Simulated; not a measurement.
# TaCoS3: one candidate of a structure search, part 2 of 3

Where does this trial cell of TaCoS3 go when cell and atoms are let free?

DFT PBE, scalar-relativistic, plane waves, PAW.

## (4) Full relaxation

The end of the coarse run is made exact in the group found at a tolerance of 0.06 Å and reduced to its primitive cell.

input.yaml

```yaml
crystal:
  lattice:
    - [4.3130012877, 0.0, 0.0]
    - [0.0, 4.3130012877, 0.0]
    - [0.0, 0.0, 4.3130012877]
  atoms:
    - { symbol: Ta, position: [0.5, 0.5, 0.5], spin: -0.96 }
    - { symbol: Co, position: [0.0, 0.0, 0.0], spin: 0.27 }
    - { symbol: S, position: [0.5, 0.0, 0.0] }
    - { symbol: S, position: [0.0, 0.5, 0.0] }
    - { symbol: S, position: [0.0, 0.0, 0.5] }
basis:
  ecutwfc: 420
kpoints:
  mp_grid: { grid: [10, 10, 10] }
hamiltonian:
  xc: pbe
scf:
  occupations: { method: gaussian, width: 0.1 }
output:
  forces: true
  stress: true
  eigenvalues: true
  populations: true
  write_density: true
  write_potential: true
  elf: true
  volumetric_format: npy
magnetization:
  spin_polarized: true
relax:
  adjacent_minimum: "off"
  f_tol: 0.01
  max_steps: 80
  cell: { stress_tol: 0.05 }
```

The run is started by

```console
$ dft run input.yaml --threads 1 --pin off --max-ram 2560MiB --backend cpu --events-out ev --progress --plain --runs-dir out
```

The log of the run:

```text
Warning: RAYON_NUM_THREADS=1 ignored (pool sized by the plan → 1); use --threads N
Engine: dft, x86_64-unknown-linux-gnu
Pseudopotentials: kind: paw
Pseudopotential: Ta, paw, valence charge 13, recommended cutoff 420 eV (normal), Ta.paw
Pseudopotential: Co, paw, valence charge 17, recommended cutoff 420 eV (normal), Co.paw
Pseudopotential: S, paw, valence charge 6, recommended cutoff 420 eV (normal), S.paw
Functional definition: PBE
  parameter kappa = 0.804
  parameter beta = 0.06672455060314922
  exchange = pbe_x(kappa = kappa, mu = beta*pi^2/3)
  correlation = pbe_c(beta = beta)
Crystal: 5 atoms, lattice volume = 80.230 Å³
Basis set: ecut = 420 eV, 1551 PW (Γ), exchange–correlation on 60×60×60 points (8 copies of the dense FFT grid, shifted against one another)
Bands: 30, of which v1, the nominal top of the filled ones, is band 24 counted from 1 (23 counted from 0)
Symmetry: 48 space group operations
Space group: Pm-3m (ITA 221), of the structure as read, at distance tolerance 4.3e-5 Å
Magnetic group: BNS 221.92 (UNI 1594), of the structure as read, at distance tolerance 4.3e-5 Å
k-points: 56 of 1000
Non-local potential: Ta, projectors of the file, l = 0: 3, l = 1: 2, l = 2: 2, l = 3: 1
Non-local potential: Co, projectors of the file, l = 0: 3, l = 1: 2, l = 2: 3, l = 3: 1
Non-local potential: S, projectors of the file, l = 0: 2, l = 1: 2, l = 2: 2
PAW form: soft (Blöchl's): semilocal exchange-correlation on the pseudo side does not see the compensation charge
PAW one-centre angular grid: Ta, 590 points (default); XC on 64 Gauss nodes
PAW one-centre angular grid: Co, 590 points (default); XC on 64 Gauss nodes
PAW one-centre angular grid: S, 110 points (default); XC on 64 Gauss nodes
Initial density: superposition of atomic densities (chi_scale 0.1, normalization cell, long waves kept (reshape's long-wave potential 0.00 eV rms))
Starting moments: Σ|m| = 1.23 μB on 2 of 5 sites
Initial wavefunctions: pseudopotential atomic-orbital guess
Functional: x = pbe(κ = 0.804, μ = 0.2195149727645171), c = pbe(β = 0.06672455060314922)
SCF iter   1: F=—  HF=-17764.280462 eV  |F-HF|=—  |Δ(HF+E_count)|=         —  Δρ=8.58e-2 (↑7.78e-2 ↓8.58e-2)  dr2=1.54e1  dr2_m=1.94e-2  M=-0.497 μB ∫|m|=1.358 μB  β_m=0.30  ethr=3.10e-3  ⟨swp⟩=6.3  Hψ=30287  notcnv=0  defer=2
Mixer restart at iter 1: flushing history
automatic band count: the SCF goes on with 35 bands, as 30 were too few: the levels above may hold too much charge
preconditioner: auto → Kerker (q_TF=auto, 2.504 Å⁻¹)  [metal: Δε(μ)=0.003 eV  Ē_g=8.956 eV  σ=0.100 eV  W_gap=0.02  n_scr=18 (ndim 8)  ℏωp=23.5 eV  f_vac=0.000  D(μ)=5.97/eV (n_scr^D=80)]
spin=Collinear: Kerker preconditioning applied to the charge; magnetization (m = ρ↑ − ρ↓) channel mixes plain (no charge-response kernel on spin).
SCF iter   2: F=—  HF=-17759.681691 eV  |F-HF|=—  |Δ(HF+E_count)|=    4.60e0  Δρ=1.90e-2 (↑1.90e-2 ↓1.40e-2)  dr2=2.25e-1  dr2_m=2.36e-2  M=-0.429 μB ∫|m|=1.413 μB  β_m=0.29  ethr=3.10e-3  ⟨swp⟩=2.9  Hψ=8597  notcnv=0  defer=382
SCF iter   3: F=—  HF=-17760.601280 eV  |F-HF|=—  |Δ(HF+E_count)|=         —  Δρ=6.84e-2 (↑3.08e-2 ↓6.84e-2)  dr2=1.49e0  dr2_m=1.72e0  M=0.066 μB ∫|m|=2.552 μB  β_m=1.00  ethr=4.68e-4  ⟨swp⟩=2.0  Hψ=7379  notcnv=0  defer=395
Mixer restart at iter 3: flushing history
SCF iter   4: F=—  HF=-17761.599348 eV  |F-HF|=—  |Δ(HF+E_count)|=   9.98e-1  Δρ=1.40e-1 (↑4.72e-2 ↓1.40e-1)  dr2=2.06e1  dr2_m=1.65e0  M=-0.349 μB ∫|m|=1.330 μB  β_m=0.29  ethr=1.04e-4  ⟨swp⟩=3.4  Hψ=10021  notcnv=0  defer=402
SCF iter   5: F=—  HF=-17762.343805 eV  |F-HF|=—  |Δ(HF+E_count)|=   7.44e-1  Δρ=4.01e-2 (↑1.76e-2 ↓4.01e-2)  dr2=1.18e0  dr2_m=5.71e-1  M=-0.364 μB ∫|m|=1.573 μB  β_m=0.33  ethr=1.04e-4  ⟨swp⟩=3.1  Hψ=10682  notcnv=0  defer=405
SCF iter   6: F=—  HF=-17762.458795 eV  |F-HF|=—  |Δ(HF+E_count)|=   1.15e-1  Δρ=3.15e-2 (↑1.13e-2 ↓3.15e-2)  dr2=9.30e-1  dr2_m=3.05e-1  M=-0.380 μB ∫|m|=1.486 μB  β_m=0.56  ethr=1.04e-4  ⟨swp⟩=2.0  Hψ=6896  notcnv=0  defer=410
SCF iter   7: F=—  HF=-17762.256936 eV  |F-HF|=—  |Δ(HF+E_count)|=   2.02e-1  Δρ=1.22e-2 (↑1.01e-2 ↓1.22e-2)  dr2=1.86e-1  dr2_m=2.00e-3  M=-0.468 μB ∫|m|=1.416 μB  β_m=0.78  ethr=1.04e-4  ⟨swp⟩=3.1  Hψ=9481  notcnv=0  defer=413
SCF iter   8: F=—  HF=-17762.397524 eV  |F-HF|=—  |Δ(HF+E_count)|=         —  Δρ=9.71e-3 (↑5.40e-3 ↓9.71e-3)  dr2=1.26e-1  dr2_m=4.27e-3  M=-0.480 μB ∫|m|=1.556 μB  β_m=0.78  ethr=1.04e-4  ⟨swp⟩=2.0  Hψ=8288  notcnv=0  defer=414
Mixer restart at iter 8: flushing history
SCF iter   9: F=—  HF=-17762.437233 eV  |F-HF|=—  |Δ(HF+E_count)|=   3.97e-2  Δρ=1.11e-2 (↑1.11e-2 ↓8.42e-3)  dr2=1.62e-1  dr2_m=1.43e-3  M=-0.444 μB ∫|m|=1.570 μB  β_m=0.54  ethr=1.04e-4  ⟨swp⟩=2.0  Hψ=7407  notcnv=0  defer=415
SCF iter  10: F=—  HF=-17762.406704 eV  |F-HF|=—  |Δ(HF+E_count)|=   3.05e-2  Δρ=2.02e-3 (↑2.02e-3 ↓1.91e-3)  dr2=1.47e-3  dr2_m=2.59e-3  M=-0.455 μB ∫|m|=1.612 μB  β_m=0.79  ethr=1.04e-4  ⟨swp⟩=2.0  Hψ=8308  notcnv=0  defer=409
SCF iter  11: F=—  HF=-17762.406105 eV  |F-HF|=—  |Δ(HF+E_count)|=   5.99e-4  Δρ=1.57e-3 (↑1.57e-3 ↓1.08e-3)  dr2=4.23e-3  dr2_m=5.11e-5  M=-0.445 μB ∫|m|=1.654 μB  β_m=0.89  ethr=3.06e-6  ⟨swp⟩=2.0  Hψ=5800  notcnv=0  defer=409
SCF iter  12: F=—  HF=-17762.406399 eV  |F-HF|=—  |Δ(HF+E_count)|=   2.93e-4  Δρ=8.03e-4 (↑8.03e-4 ↓1.62e-4)  dr2=5.07e-4  dr2_m=8.35e-5  M=-0.448 μB ∫|m|=1.659 μB  β_m=0.95  ethr=3.06e-6  ⟨swp⟩=2.2  Hψ=5054  notcnv=0  defer=409
SCF iter  13: F=—  HF=-17762.406372 eV  |F-HF|=—  |Δ(HF+E_count)|=   2.61e-5  Δρ=3.46e-4 (↑6.56e-5 ↓3.46e-4)  dr2=2.71e-4  dr2_m=2.23e-5  M=-0.450 μB ∫|m|=1.692 μB  β_m=0.96  ethr=1.06e-6  ⟨swp⟩=2.3  Hψ=5594  notcnv=0  defer=409
SCF iter  14: F=—  HF=-17762.406391 eV  |F-HF|=—  |Δ(HF+E_count)|=   1.86e-5  Δρ=2.46e-4 (↑1.05e-4 ↓2.46e-4)  dr2=7.75e-5  dr2_m=2.02e-5  M=-0.450 μB ∫|m|=1.692 μB  β_m=0.98  ethr=5.64e-7  ⟨swp⟩=1.0  Hψ=3926  notcnv=0  defer=409
SCF iter  15: F=—  HF=-17762.406406 eV  |F-HF|=—  |Δ(HF+E_count)|=   1.46e-5  Δρ=8.63e-5 (↑8.63e-5 ↓1.73e-5)  dr2=4.73e-6  dr2_m=1.75e-6  M=-0.449 μB ∫|m|=1.704 μB  β_m=0.94  ethr=1.61e-7  ⟨swp⟩=2.5  Hψ=5625  notcnv=0  defer=409
SCF iter  16: F=—  HF=-17762.406406 eV  |F-HF|=—  |Δ(HF+E_count)|=   7.82e-7  Δρ=2.17e-5 (↑1.39e-5 ↓2.17e-5)  dr2=9.91e-7  dr2_m=1.94e-8  M=-0.449 μB ∫|m|=1.700 μB  β_m=0.97  ethr=9.86e-9  ⟨swp⟩=2.3  Hψ=5385  notcnv=0  defer=409
SCF iter  17: F=—  HF=-17762.406407 eV  |F-HF|=—  |Δ(HF+E_count)|=   3.45e-8  Δρ=7.49e-6 (↑9.54e-7 ↓7.49e-6)  dr2=5.85e-8  dr2_m=1.12e-8  M=-0.449 μB ∫|m|=1.700 μB  β_m=0.98  ethr=2.06e-9  ⟨swp⟩=2.1  Hψ=5088  notcnv=0  defer=409
SCF iter  18: F=—  HF=-17762.406407 eV  |F-HF|=—  |Δ(HF+E_count)|=   4.97e-9  Δρ=2.96e-6 (↑5.16e-7 ↓2.96e-6)  dr2=9.56e-9  dr2_m=1.20e-9  M=-0.449 μB ∫|m|=1.700 μB  β_m=0.99  ethr=1.22e-10  ⟨swp⟩=1.7  Hψ=4259  notcnv=0  defer=409
SCF iter  19: F=-17762.406407 eV  HF=-17762.406407 eV  |F-HF|=6.74e-9  |Δ(HF+E_count)|=  4.40e-10  Δρ=1.80e-6 (↑1.25e-6 ↓1.80e-6)  dr2=7.46e-9  dr2_m=6.39e-11  M=-0.449 μB ∫|m|=1.700 μB  ethr=1.99e-11  ⟨swp⟩=10.0  Hψ=23738  notcnv=0
SCF 1 converged in 19 iterations: F = -17762.406407 eV  dr2 = 7.46e-9
relax step   1: F+E_penalty+E_count = -17762.40640651 eV  Δ(F+E_penalty+E_count) = +0.000e0 eV  max|allowed force component| = 3.376e-29 eV/Å  Δτ_max = 0.0000 Å  P = +0.558 GPa  Ω = 80.230 Å³  (19 SCF iters, dr2 threshold 1.00e-7 eV, accepted)
[... 20 lines left out ...]
relax step   2: F+E_penalty+E_count = -17762.40697262 eV  Δ(F+E_penalty+E_count) = -5.661e-4 eV  max|allowed force component| = 1.196e-30 eV/Å  Δτ_max = 0.0000 Å  P = +0.136 GPa  Ω = 80.524 Å³  energy of the carried Pulay correction = -6.881e-5 eV  (11 SCF iters, dr2 threshold 5.00e-7 eV, accepted)
[... 15 lines left out ...]
relax step   3: F+E_penalty+E_count = -17762.40699115 eV  Δ(F+E_penalty+E_count) = -1.853e-5 eV  max|allowed force component| = 2.419e-30 eV/Å  Δτ_max = 0.0000 Å  P = +0.001 GPa  Ω = 80.619 Å³  energy of the carried Pulay correction = -9.104e-5 eV  (11 SCF iters, dr2 threshold 4.63e-8 eV, accepted)
[... 14 lines left out ...]
relax step   4: F+E_penalty+E_count = -17762.40708829 eV  Δ(F+E_penalty+E_count) = -9.715e-5 eV  max|allowed force component| = 1.053e-29 eV/Å  Δτ_max = 0.0000 Å  P = +0.003 GPa  Ω = 80.619 Å³  stress off target by 2.66e-3 GPa  SCF on the basis re-selected at this cell (its energy is not comparable with the rows above)  (10 SCF iters)
basis re-selected at this cell: Δ(F+E_penalty+E_count) = -9.715e-5 eV, ΔP = +0.001 GPa vs the last step (what re-selecting the basis moved, of the pressure what is left beyond the Pulay correction that the steps carried, after the strain that the cell walked since its last selection, with what the two solves' SCF thresholds leave and, on support functions, any second-order correction that the steps lacked; it is no measure of the basis error at this ecutwfc). This SCF's stress stands 2.66e-3 GPa from its target on what of the cell is left free (relax.cell.stress_tol is 5.00e-2 GPa) and its largest allowed force component is 1.05e-29 eV/Å (relax.f_tol is 1.00e-2 eV/Å): within both
SCF converged after 10 iterations
Magnetization: -0.4509 μB (23.7746 up, 24.2254 down)
Absolute magnetization: 1.7597 μB (∫|ρ↑−ρ↓|, with the PAW one-centre terms)
Spin contamination: 0.2929 ħ² per cell (⟨S²⟩ above its minimum at these occupations)
Per-site moments (μB) at R_I (Å): [(-0.8343475329436013, 1.2600515922969056), (0.3433965927038098, 0.8909910255580489), (0.07189350173408743, 0.8909910255580489), (0.0718935017340879, 0.8909910255580489), (0.07189350173408765, 0.8909910255580489)]
Free energy (F): -17762.407088 eV
Harris-Foulkes:  -17762.407088 eV  (|F-HF|=0.00e0)
Internal energy: -17762.388588 eV  (E = F + TS)
E sigma→0 (E₀):  -17762.397838 eV
Entropy (-TS):   -0.018500 eV (-3.700 meV/atom)
Fermi energy:    12.478450 eV
--- Per-component energies (eV) ---
  E_band       = -459.452229
  E_kinetic    = 1142.132698
  E_local      = -5233.332516  (includes V_loc(G=0)·N_el)
  E_nonlocal   = 557.663911
  E_hartree    = 2182.412024
  E_xc         = -667.691148
  E_vxc        = -670.503640  (∫ρ·V_xc dr)
  E_paw        = -11714.430192  (= ΣΔE_a)
  E_vpaw       = -620.237087  (= ΣTr[D̂ρ^β])
  E_aug_tail   = 0.000305  (compensation charges beyond the density's cutoff)
  E_ewald      = -4029.143670
  E_smearing   = -0.018500  (= −TS)
  E_closure    = 0.000000  (closes the sum)
  Σ components = -17762.407088   (vs F -17762.407088, Δ=0.00e0)
--- Forces (eV/Å), atoms counted from 1 ---
  atom   1  Ta    -0.00000000    -0.00000000     0.00000000
  atom   2  Co    -0.00000000    -0.00000000     0.00000000
  atom   3  S     -0.00000000    -0.00000000    -0.00000000
  atom   4  S     -0.00000000    -0.00000000    -0.00000000
  atom   5  S      0.00000000    -0.00000000    -0.00000000
  max |Σ_I F_I| component: 1.57e-29 eV/Å
--- Stress (GPa, compression-positive) ---
        0.002659      -0.000000      -0.000000
       -0.000000       0.002659       0.000000
       -0.000000       0.000000       0.002659
  P = ⅓ Tr σ = 0.0027 GPa (0.027 kbar)
--- Band table (eV; the first three rows and the last of 112) ---
  k-point 0 ↑: bands = ["-82.6158", "-56.9657", "-45.9566", "-45.9566", "-45.9566", "-23.2392", "-23.2392", "-23.2392", "-3.2884", "-0.1038", "-0.1038", "6.4239", "6.4239", "6.4239", "10.0903", "10.0903", "10.0903", "10.4487", "10.4487", "10.4487", "10.9611", "10.9611", "11.7941", "11.7941", "11.7941", "11.9204", "12.5895", "12.5895", "12.7979", "12.7979", "12.7979", "18.5440", "21.1484", "21.1484", "21.1484"]
[... 3 lines left out ...]
--- Relaxed structure (3 steps of the walk, 3 accepted, 1 SCFs on fresh bases) ---
  F+E_penalty+E_count = -17762.40708829 eV   max|allowed force component| = 1.053e-29 eV/Å   (the final SCF, on the basis selected at the relaxed cell)
  cell:  # Å, volume = 80.6191 Å³
    - [4.319956487554176, -2.5839560087195413e-33, -9.790143883968448e-34]
    - [-2.5839560087195413e-33, 4.319956487554176, -4.012354050806741e-36]
    - [-1.0432120532097526e-33, -4.012354050806741e-36, 4.319956487554176]
  atoms:
    - { symbol: Ta, position: [0.5, 0.5, 0.5] }
    - { symbol: Co, position: [-4.796822257233376e-37, 6.977196011172464e-38, 1.1628660018688461e-37] }
    - { symbol: S, position: [0.5, 1.860585603033746e-37, -5.814330009050408e-38] }
    - { symbol: S, position: [-1.0756510517074357e-36, 0.5, -5.814330009010016e-38] }
    - { symbol: S, position: [-1.2064734769187514e-36, 2.8780933546747428e-37, 0.5] }
--- Löwdin populations: 5 sites ---
  site symbol       q [e]    m [muB]
     0     Ta     12.2850    -1.1458
     1     Co     16.5407     0.3293
     2      S      6.2578     0.1307
     3      S      6.2578     0.1307
     4      S      6.2578     0.1307
  spilling = 0.008356 (of n_electrons = 48.000000)
```

Run time: 36 s. Hardware: 1 thread of AMD EPYC 9R45 (Zen 5), shared host; peak memory 0.66 GiB.

Step by step:

| step | energy from step 1 (eV/cell) | largest force component (eV/Å) | pressure (GPa) | volume (Å³) |
| --- | --- | --- | --- | --- |
| 1 | 0.0000 | 0.0000 | 0.56 | 80.23 |
| 2 | -0.0006 | 0.0000 | 0.14 | 80.52 |
| 3 | -0.0006 | 0.0000 | 0.00 | 80.62 |
| 4 | -0.0007 | 0.0000 | 0.00 | 80.62 |

Step 1 is the start. Step 4 repeats the geometry before it on a plane-wave basis chosen anew for that cell, so its energy need not be comparable with the rows above.

|  | before | after | change |
| --- | --- | --- | --- |
| a (Å) | 4.313 | 4.320 | +0.2 % |
| b (Å) | 4.313 | 4.320 | +0.2 % |
| c (Å) | 4.313 | 4.320 | +0.2 % |
| volume (Å³/atom) | 16.05 | 16.12 | +0.5 % |
| shortest distance (Å) | 2.157 | 2.160 | +0.2 % |
| space group (0.01 Å) | Pm-3m | Pm-3m | same |

Forces and stress were held to the start's 48 operations: a distortion of lower symmetry was not tested.

Site by site:

```csv
atom,moment in the atom's sphere (μB),Löwdin electrons
Ta1,-0.83,12.29
Co2,0.34,16.54
S3,0.07,6.26
S4,0.07,6.26
S5,0.07,6.26
```

The Löwdin counts miss 0.40 of the 48 electrons, which the atomic orbitals do not span, so they are no charges.

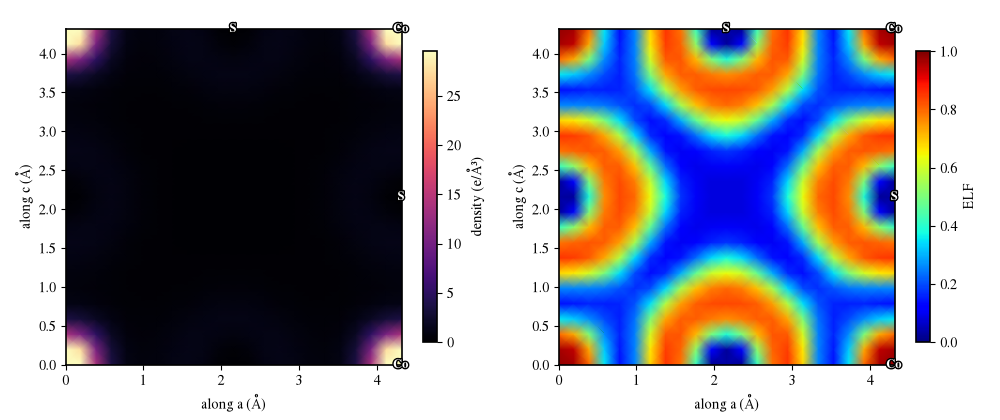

Density (left) and ELF (right) in a lattice plane of the grid's cell (edges 4.32 and 4.32 Å, at 0.000 of the third edge), which holds Co and S. Only atoms in the plane are labelled; the density scale stops at 29.51 e/Å³. Both are smooth fields of the valence electrons: close to the nuclei they are not physical.

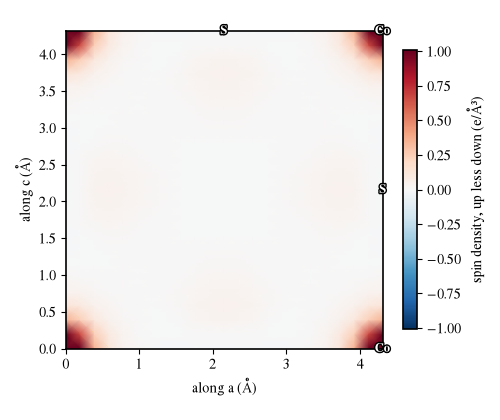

Spin density in a lattice plane of the grid's cell (edges 4.32 and 4.32 Å, at 0.000 of the third edge), which holds Co and S.

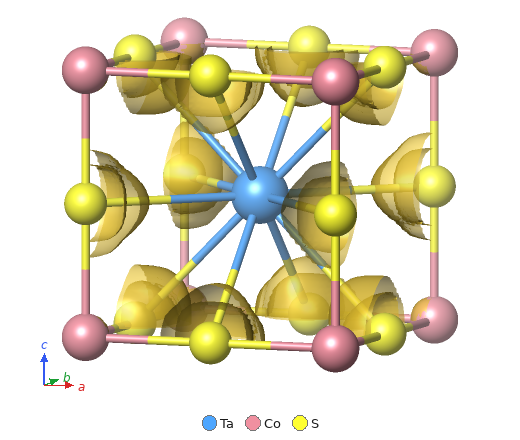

Surface of ELF = 0.81, drawn in one cell.

Outside the cores ELF peaks at 0.87 in the shell around S, 0.8 Å from S.

(Continued in part 3 of 3.)
